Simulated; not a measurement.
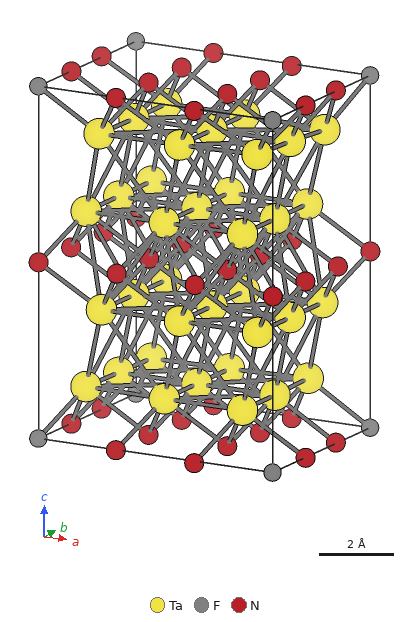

Figure 1. The structure as given in the input (ball-and-stick view of the cell of the calculation, seen slightly off an axis). An atom can appear more than once, as a periodic image.

**Run report: Ta36N17F, geometry relaxation (part 1 of 4)**

The run: geometry relaxation of Ta36N17F (defect cell, 54 atoms in the cell). Method and program: DFT PBE, scalar-relativistic, plane waves, PAW, spin-polarised.

The structure derives from a Materials Project entry.

## The input
```yaml
crystal:
  lattice:
    - [9.338585, 0.0, 0.0]
    - [-4.669292, 8.087451, 0.0]
    - [0.0, 0.0, 9.739682]
  atoms:
    - { symbol: Ta, position: [0.222222, 0.111111, 0.372644] }
    - { symbol: Ta, position: [0.2146685461, 0.1057695255, 0.8723772901], spin: 0.5 }
    - { symbol: Ta, position: [0.222222, 0.444444, 0.372644] }
    - { symbol: Ta, position: [0.222222, 0.444444, 0.872644] }
    - { symbol: Ta, position: [0.222222, 0.777778, 0.372644] }
    - { symbol: Ta, position: [0.222222, 0.777778, 0.872644] }
    - { symbol: Ta, position: [0.555556, 0.111111, 0.372644] }
    - { symbol: Ta, position: [0.555556, 0.111111, 0.872644] }
    - { symbol: Ta, position: [0.555556, 0.444444, 0.372644] }
    - { symbol: Ta, position: [0.555556, 0.444444, 0.872644] }
    - { symbol: Ta, position: [0.555556, 0.777778, 0.372644] }
    - { symbol: Ta, position: [0.555556, 0.777778, 0.872644] }
    - { symbol: Ta, position: [0.888889, 0.111111, 0.372644] }
    - { symbol: Ta, position: [0.8879397808, 0.1077311021, 0.8778770332], spin: 0.5 }
    - { symbol: Ta, position: [0.888889, 0.444444, 0.372644] }
    - { symbol: Ta, position: [0.888889, 0.444444, 0.872644] }
    - { symbol: Ta, position: [0.888889, 0.777778, 0.372644] }
    - { symbol: Ta, position: [0.8970687349, 0.7803317584, 0.8636822011], spin: 0.5 }
    - { symbol: Ta, position: [0.1104818198, 0.2209922751, 0.129854194], spin: 0.5 }
    - { symbol: Ta, position: [0.111111, 0.222222, 0.627356] }
    - { symbol: Ta, position: [0.111111, 0.555556, 0.127356] }
    - { symbol: Ta, position: [0.111111, 0.555556, 0.627356] }
    - { symbol: Ta, position: [0.112930441, 0.884474173, 0.1256124639], spin: 0.5 }
    - { symbol: Ta, position: [0.111111, 0.888889, 0.627356] }
    - { symbol: Ta, position: [0.444444, 0.222222, 0.127356] }
    - { symbol: Ta, position: [0.444444, 0.222222, 0.627356] }
    - { symbol: Ta, position: [0.444444, 0.555556, 0.127356] }
    - { symbol: Ta, position: [0.444444, 0.555556, 0.627356] }
    - { symbol: Ta, position: [0.444444, 0.888889, 0.127356] }
    - { symbol: Ta, position: [0.444444, 0.888889, 0.627356] }
    - { symbol: Ta, position: [0.777778, 0.222222, 0.127356] }
    - { symbol: Ta, position: [0.777778, 0.222222, 0.627356] }
    - { symbol: Ta, position: [0.777778, 0.555556, 0.127356] }
    - { symbol: Ta, position: [0.777778, 0.555556, 0.627356] }
    - { symbol: Ta, position: [0.7813276796, 0.887744666, 0.1332937439], spin: 0.5 }
    - { symbol: Ta, position: [0.777778, 0.888889, 0.627356] }
    - { symbol: F, position: [-0.0011746502, -6.79929e-05, -0.0002934876], spin: 0.5 }
    - { symbol: "N", position: [0.0, 0.0, 0.5] }
    - { symbol: "N", position: [0.0002864881, 0.3353356177, -0.0008658742] }
    - { symbol: "N", position: [0.0, 0.333333, 0.5] }
    - { symbol: "N", position: [-0.0045487446, 0.6571109763, 0.0005219233] }
    - { symbol: "N", position: [0.0, 0.666667, 0.5] }
    - { symbol: "N", position: [0.3303886923, -0.0009935776, -0.001229539] }
    - { symbol: "N", position: [0.333333, 0.0, 0.5] }
    - { symbol: "N", position: [0.3311482272, 0.33174427, -0.0001071083] }
    - { symbol: "N", position: [0.333333, 0.333333, 0.5] }
    - { symbol: "N", position: [0.333333, 0.666667, 0.0] }
    - { symbol: "N", position: [0.333333, 0.666667, 0.5] }
    - { symbol: "N", position: [0.663384914, 0.0020326218, -0.0062005896] }
    - { symbol: "N", position: [0.666667, 0.0, 0.5] }
    - { symbol: "N", position: [0.666667, 0.333333, 0.0] }
    - { symbol: "N", position: [0.666667, 0.333333, 0.5] }
    - { symbol: "N", position: [0.6676636437, 0.6664681482, -0.0036316604] }
    - { symbol: "N", position: [0.666667, 0.666667, 0.5] }
magnetization:
  spin_polarized: true
basis:
  ecutwfc: 420
  fft_grid_basis: typed
kpoints:
  mp_grid: { grid: [3, 3, 1] }
hamiltonian:
  xc: pbe
  pseudopotentials: { kind: paw }
scf:
  occupations: { method: gaussian, width: 0.05 }
output:
  forces: true
  stress: false
  eigenvalues: false
  bader: false
  write_density: false
  volumetric_format: npy
  populations: true
relax:
  adjacent_minimum: "off"
  max_steps: 30
  f_tol: 0.05
```

Command:
```bash
dft run input.yaml --threads 8 --pin off --max-ram 16384MiB --backend cpu --events-out ev --progress --plain --runs-dir out
```

## Log
```
settings of this run that can trade accuracy for cost: output.eigenvalues: false. Do not mix this run's numbers with those of runs without the same settings; the input reference describes each key
Engine: dft, aarch64-unknown-linux-gnu
Pseudopotentials: kind: paw
Pseudopotential: Ta, paw, valence charge 13, recommended cutoff 420 eV (normal), Ta.paw
Pseudopotential: F, paw, valence charge 7, recommended cutoff 420 eV (normal), F.paw
Pseudopotential: N, paw, valence charge 5, recommended cutoff 420 eV (normal), N.paw
Functional definition: PBE
  parameter kappa = 0.804
  parameter beta = 0.06672455060314922
  exchange = pbe_x(kappa = kappa, mu = beta*pi^2/3)
  correlation = pbe_c(beta = beta)
Crystal: 54 atoms, lattice volume = 735.593 Å³
Basis set: ecut = 420 eV, 14385 PW (Γ), exchange–correlation on 128×128×144 points (8 copies of the dense FFT grid, shifted against one another)
Bands: 339, of which v1, the nominal top of the filled ones, is band 280 counted from 1 (279 counted from 0)
Symmetry: 1 space group operations
Space group: P1 (ITA 1), of the structure as read, at distance tolerance 9.0e-5 Å
Magnetic group: BNS 1.1 (UNI 1), of the structure as read, at distance tolerance 9.0e-5 Å
k-points: 5 of 9 (time reversal used)
Non-local potential: Ta, projectors of the file, l = 0: 3, l = 1: 2, l = 2: 2, l = 3: 1
Non-local potential: F, projectors of the file, l = 0: 2, l = 1: 2, l = 2: 1
Non-local potential: N, projectors of the file, l = 0: 2, l = 1: 2, l = 2: 1
PAW form: soft (Blöchl's): semilocal exchange-correlation on the pseudo side does not see the compensation charge
PAW one-centre angular grid: Ta, 590 points (default); XC on 64 Gauss nodes
PAW one-centre angular grid: F, 110 points (default); XC on 64 Gauss nodes
PAW one-centre angular grid: N, 110 points (default); XC on 64 Gauss nodes
Initial density: superposition of atomic densities (chi_scale 0.1, normalization cell, long waves kept (reshape's long-wave potential 0.44 eV rms))
Starting moments: Σ|m| = 3.5 μB on 7 of 54 sites
Initial wavefunctions: pseudopotential atomic-orbital guess
Functional: x = pbe(κ = 0.804, μ = 0.2195149727645171), c = pbe(β = 0.06672455060314922)
SCF iter   1: F=—  HF=-364955.912825 eV  |F-HF|=—  |Δ(HF+E_count)|=         —  Δρ=8.08e-2 (↑8.08e-2 ↓6.91e-2)  dr2=3.85e2  dr2_m=3.64e-1  M=0.513 μB ∫|m|=1.325 μB  β_m=0.30  ethr=3.10e-3  ⟨swp⟩=5.3  Hψ=12719  notcnv=0  defer=74
Mixer restart at iter 1: flushing history
preconditioner: auto → Kerker (q_TF=auto, 2.607 Å⁻¹)  [metal: Δε(μ)=0.003 eV  Ē_g=7.662 eV  σ=0.050 eV  W_gap=0.03  n_scr=212 (ndim 8)  ℏωp=22.6 eV  f_vac=0.000  D(μ)=20.42/eV (n_scr^D=144)]
spin=Collinear: Kerker preconditioning applied to the charge; magnetization (m = ρ↑ − ρ↓) channel mixes plain (no charge-response kernel on spin).
SCF iter   2: F=—  HF=-364954.452644 eV  |F-HF|=—  |Δ(HF+E_count)|=    1.46e0  Δρ=3.24e-2 (↑3.24e-2 ↓2.58e-2)  dr2=1.35e2  dr2_m=2.00e-1  M=0.695 μB ∫|m|=1.155 μB  β_m=0.39  ethr=3.10e-3  ⟨swp⟩=4.8  Hψ=7706  notcnv=0  defer=471
SCF iter   3: F=—  HF=-364940.281527 eV  |F-HF|=—  |Δ(HF+E_count)|=    1.42e1  Δρ=1.76e-2 (↑1.76e-2 ↓1.65e-2)  dr2=4.54e1  dr2_m=6.15e-2  M=0.514 μB ∫|m|=0.859 μB  β_m=0.54  ethr=3.10e-3  ⟨swp⟩=6.0  Hψ=6761  notcnv=0  defer=492
SCF iter   4: F=—  HF=-364933.745109 eV  |F-HF|=—  |Δ(HF+E_count)|=    6.54e0  Δρ=6.58e-3 (↑6.26e-3 ↓6.58e-3)  dr2=2.87e0  dr2_m=4.16e-3  M=0.144 μB ∫|m|=0.269 μB  β_m=0.77  ethr=3.10e-3  ⟨swp⟩=8.6  Hψ=11292  notcnv=0  defer=504
SCF iter   5: F=—  HF=-364934.799553 eV  |F-HF|=—  |Δ(HF+E_count)|=    1.05e0  Δρ=2.94e-3 (↑2.81e-3 ↓2.94e-3)  dr2=4.31e-1  dr2_m=4.76e-4  M=0.142 μB ∫|m|=0.181 μB  β_m=0.81  ethr=5.13e-4  ⟨swp⟩=5.7  Hψ=5982  notcnv=0  defer=502
SCF iter   6: F=—  HF=-364934.660321 eV  |F-HF|=—  |Δ(HF+E_count)|=   1.39e-1  Δρ=1.26e-3 (↑1.26e-3 ↓1.26e-3)  dr2=1.64e-1  dr2_m=1.23e-4  M=0.069 μB ∫|m|=0.091 μB  β_m=0.80  ethr=7.70e-5  ⟨swp⟩=4.8  Hψ=5947  notcnv=0  defer=497
SCF iter   7: F=—  HF=-364934.692719 eV  |F-HF|=—  |Δ(HF+E_count)|=         —  Δρ=5.40e-4 (↑5.40e-4 ↓5.37e-4)  dr2=2.09e-2  dr2_m=1.77e-5  M=0.038 μB ∫|m|=0.049 μB  β_m=0.80  ethr=2.93e-5  ⟨swp⟩=3.5  Hψ=4802  notcnv=0  defer=495
SCF iter   8: F=—  HF=-364934.697260 eV  |F-HF|=—  |Δ(HF+E_count)|=   4.54e-3  Δρ=2.00e-4 (↑1.99e-4 ↓2.00e-4)  dr2=2.99e-3  dr2_m=7.99e-6  M=0.024 μB ∫|m|=0.032 μB  β_m=0.90  ethr=3.74e-6  ⟨swp⟩=3.1  Hψ=4714  notcnv=0  defer=495
SCF iter   9: F=—  HF=-364934.697290 eV  |F-HF|=—  |Δ(HF+E_count)|=   3.07e-5  Δρ=1.15e-4 (↑1.15e-4 ↓1.07e-4)  dr2=5.89e-4  dr2_m=1.15e-6  M=0.011 μB ∫|m|=0.014 μB  β_m=0.86  ethr=5.34e-7  ⟨swp⟩=3.0  Hψ=4798  notcnv=0  defer=495
SCF iter  10: F=—  HF=-364934.697240 eV  |F-HF|=—  |Δ(HF+E_count)|=   5.03e-5  Δρ=3.12e-5 (↑3.12e-5 ↓2.97e-5)  dr2=4.62e-5  dr2_m=1.93e-7  M=0.005 μB ∫|m|=0.006 μB  β_m=0.90  ethr=1.05e-7  ⟨swp⟩=2.8  Hψ=4809  notcnv=0  defer=495
SCF iter  11: F=-364934.697214 eV  HF=-364934.697236 eV  |F-HF|=2.21e-5  |Δ(HF+E_count)|=   3.97e-6  Δρ=1.63e-5 (↑1.63e-5 ↓1.63e-5)  dr2=2.39e-5  dr2_m=2.50e-8  M=0.002 μB ∫|m|=0.002 μB  ethr=8.24e-9  ⟨swp⟩=2.0  Hψ=11587  notcnv=0
WARN: the starting moments were not kept: the SCF closed with an absolute magnetisation of 2.2e-3 μB, where they sum to 3.5 μB in size (7 sites). That is at most 0.1 of that sum. Measured as dr2_m measures the in/out step, that magnetisation stands 3.1e-8 eV from none, at or under the dr2_threshold of 6.3e-5 eV: it is no larger than a step whose dr2_m would equal this threshold. The system may hold no moment; this SCF shows only that its start led to no more than that. To try another start: raise the starting moments (crystal.atoms[].spin, magnetization.per_species, magnetization.initial_magnetization, or on a non-collinear deck that types none of these the spinor_matrix: blocks that start its atoms; where the total moment is fixed, keep their sum and leave initial_magnetization as it is; typed ones take the place of any that the run laid by itself, positive ones on a crystal's lanthanoids without a Hubbard term where scf.initial_density.shell_occupations: [] is typed) or, if the notice of its spin-set hold's release reads "site moments contracting" or "site moments show no strong build", lengthen the hold (scf.mixing.spin_hold: { on: { confirm: 4 } }). Each may lead to a state that holds a moment. A second SCF, from the converged charge density, with the starting moments and any scf.initial_density.shell_occupations laid on it anew, would have followed, and was not run: the deck does not ask for one (magnetization.retry_lost_moments is false, the default). To let it run, set magnetization.retry_lost_moments: true and run the deck again, where that key's refused combinations let it; where memory then withholds it, that run's warning says so.
SCF 1 converged in 11 iterations: F = -364934.697214 eV  dr2 = 2.39e-5
  greatest PAW one-centre occupation: 0.999 electrons in one spin orbital (limit 2), on the Ta atom at site 15 (counted from 0), in its partial waves of l = 0
relax step   1: F+E_penalty+E_count = -364934.69721409 eV  Δ(F+E_penalty+E_count) = +0.000e0 eV  max|allowed force component| = 2.341e0 eV/Å  Δτ_max = 0.0000 Å  (11 SCF iters, dr2 threshold 6.25e-5 eV, accepted)
Initial density: handed on by an earlier stage of this run
Starting moments: Σ|m| = 3.5 μB on 7 of 54 sites; this step starts from the density that it was given
Initial wavefunctions: those handed on with the density
iter 1 solved again at ethr=6.45e-4 eV; its pass at ethr=3.10e-3 eV (dr2=3.61e0 eV) is discarded
SCF iter   1: F=—  HF=-364936.733254 eV  |F-HF|=—  |Δ(HF+E_count)|=         —  Δρ=7.02e-3 (↑5.88e-3 ↓7.02e-3)  dr2=3.71e0  dr2_m=3.13e-2  M=-0.021 μB ∫|m|=0.116 μB  β_m=0.30  ethr=6.45e-4  ⟨swp⟩=4.4  Hψ=12020  notcnv=0  defer=487
preconditioner: auto → Resta (q_TF=auto, 2.607 Å⁻¹)  ε∞=9.5  [insulator: Δε(μ)=0.059 eV  Ē_g=7.713 eV  σ=0.050 eV  W_gap=0.59  n_scr=212 (ndim 8)  ℏωp=22.5 eV  f_vac=0.000  D(μ)=22.85/eV (n_scr^D=162)  ε∞_Penn≈9.5]
spin=Collinear: Resta preconditioning applied to the charge; magnetization (m = ρ↑ − ρ↓) channel mixes plain (no charge-response kernel on spin).
SCF iter   2: F=—  HF=-364936.503994 eV  |F-HF|=—  |Δ(HF+E_count)|=   2.29e-1  Δρ=4.68e-3 (↑3.82e-3 ↓4.68e-3)  dr2=1.20e0  dr2_m=1.66e-2  M=-0.015 μB ∫|m|=0.090 μB  β_m=0.50  ethr=6.45e-4  ⟨swp⟩=2.5  Hψ=3606  notcnv=0  defer=486
SCF iter   3: F=—  HF=-364936.334557 eV  |F-HF|=—  |Δ(HF+E_count)|=   1.69e-1  Δρ=1.51e-3 (↑1.32e-3 ↓1.51e-3)  dr2=1.06e-1  dr2_m=1.70e-3  M=-0.008 μB ∫|m|=0.038 μB  β_m=0.60  ethr=2.14e-4  ⟨swp⟩=3.8  Hψ=4774  notcnv=0  defer=487
SCF iter   4: F=—  HF=-364936.325046 eV  |F-HF|=—  |Δ(HF+E_count)|=   9.51e-3  Δρ=5.21e-4 (↑5.15e-4 ↓5.21e-4)  dr2=3.65e-2  dr2_m=6.69e-5  M=-0.003 μB ∫|m|=0.015 μB  β_m=0.60  ethr=1.89e-5  ⟨swp⟩=2.0  Hψ=4757  notcnv=0  defer=487
SCF iter   5: F=—  HF=-364936.322800 eV  |F-HF|=—  |Δ(HF+E_count)|=   2.25e-3  Δρ=2.26e-4 (↑2.23e-4 ↓2.26e-4)  dr2=7.38e-3  dr2_m=3.00e-6  M=-0.001 μB ∫|m|=0.009 μB  β_m=0.58  ethr=6.52e-6  ⟨swp⟩=2.0  Hψ=3641  notcnv=0  defer=487
SCF iter   6: F=—  HF=-364936.322497 eV  |F-HF|=—  |Δ(HF+E_count)|=   3.03e-4  Δρ=9.79e-5 (↑8.75e-5 ↓9.79e-5)  dr2=3.62e-4  dr2_m=1.66e-6  M=-0.001 μB ∫|m|=0.005 μB  β_m=0.73  ethr=1.32e-6  ⟨swp⟩=2.0  Hψ=3410  notcnv=0  defer=487
SCF iter   7: F=—  HF=-364936.322559 eV  |F-HF|=—  |Δ(HF+E_count)|=   6.17e-5  Δρ=4.62e-5 (↑4.33e-5 ↓4.62e-5)  dr2=3.22e-4  dr2_m=3.47e-7  M=-0.000 μB ∫|m|=0.003 μB  β_m=0.68  ethr=6.47e-8  ⟨swp⟩=2.0  Hψ=4301  notcnv=0  defer=487
SCF iter   8: F=-364936.322509 eV  HF=-364936.322545 eV  |F-HF|=3.60e-5  |Δ(HF+E_count)|=   1.32e-5  Δρ=1.73e-5 (↑1.73e-5 ↓1.63e-5)  dr2=3.93e-5  dr2_m=5.20e-8  M=-0.000 μB ∫|m|=0.001 μB  ethr=1.79e-8  ⟨swp⟩=2.0  Hψ=8348  notcnv=0
the starting moments were not kept: the SCF closed with an absolute magnetisation of 1.3e-3 μB, where they sum to 3.5 μB in size (7 sites). That is at most 0.1 of that sum. Measured as dr2_m measures the in/out step, that magnetisation stands 1.7e-8 eV from none, at or under the dr2_threshold of 1.0e-4 eV: it is no larger than a step whose dr2_m would equal this threshold.
SCF 2 converged in 8 iterations: F = -364936.322509 eV  dr2 = 3.93e-5
[... from here on the iterations of each SCF are left out, up to the last one ...]
relax step   2: F+E_penalty+E_count = -364936.32250944 eV  Δ(F+E_penalty+E_count) = -1.625e0 eV  max|allowed force component| = 6.951e-1 eV/Å  Δτ_max = 0.1949 Å  (8 SCF iters, dr2 threshold 1.00e-4 eV, accepted)
preconditioner: auto → Kerker (q_TF=auto, 2.607 Å⁻¹)  [metal: Δε(μ)=0.027 eV  Ē_g=7.696 eV  σ=0.050 eV  W_gap=0.28  n_scr=212 (ndim 8)  ℏωp=22.5 eV  f_vac=0.000  D(μ)=26.11/eV (n_scr^D=210)]
spin=Collinear: Kerker preconditioning applied to the charge; magnetization (m = ρ↑ − ρ↓) channel mixes plain (no charge-response kernel on spin).
the starting moments were not kept: the SCF closed with an absolute magnetisation of 3.0e-5 μB, where they sum to 3.5 μB in size (7 sites). That is at most 0.1 of that sum. Measured as dr2_m measures the in/out step, that magnetisation stands 7.8e-12 eV from none, at or under the dr2_threshold of 3.0e-5 eV: it is no larger than a step whose dr2_m would equal this threshold.
SCF 3 converged in 10 iterations: F = -364936.560453 eV  dr2 = 8.93e-6
relax step   3: F+E_penalty+E_count = -364936.56045337 eV  Δ(F+E_penalty+E_count) = -2.379e-1 eV  max|allowed force component| = 4.478e-1 eV/Å  Δτ_max = 0.1086 Å  (10 SCF iters, dr2 threshold 3.02e-5 eV, accepted)
preconditioner: auto → Resta (q_TF=auto, 2.607 Å⁻¹)  ε∞=9.5  [insulator: Δε(μ)=0.067 eV  Ē_g=7.713 eV  σ=0.050 eV  W_gap=0.64  n_scr=212 (ndim 8)  ℏωp=22.5 eV  f_vac=0.000  D(μ)=25.85/eV (n_scr^D=210)  ε∞_Penn≈9.5]
spin=Collinear: Resta preconditioning applied to the charge; magnetization (m = ρ↑ − ρ↓) channel mixes plain (no charge-response kernel on spin).
the starting moments were not kept: the SCF closed with an absolute magnetisation of 1.4e-5 μB, where they sum to 3.5 μB in size (7 sites). That is at most 0.1 of that sum. Measured as dr2_m measures the in/out step, that magnetisation stands 1.4e-12 eV from none, at or under the dr2_threshold of 1.8e-5 eV: it is no larger than a step whose dr2_m would equal this threshold.
SCF 4 converged in 9 iterations: F = -364936.648826 eV  dr2 = 1.66e-5
```

Timing: the run behind this (54 atoms in its input) took 17 min (wall time) on 8 threads of Arm Neoverse N1, with a peak memory of 8.4 GiB. The host was shared, and the program was a development build.
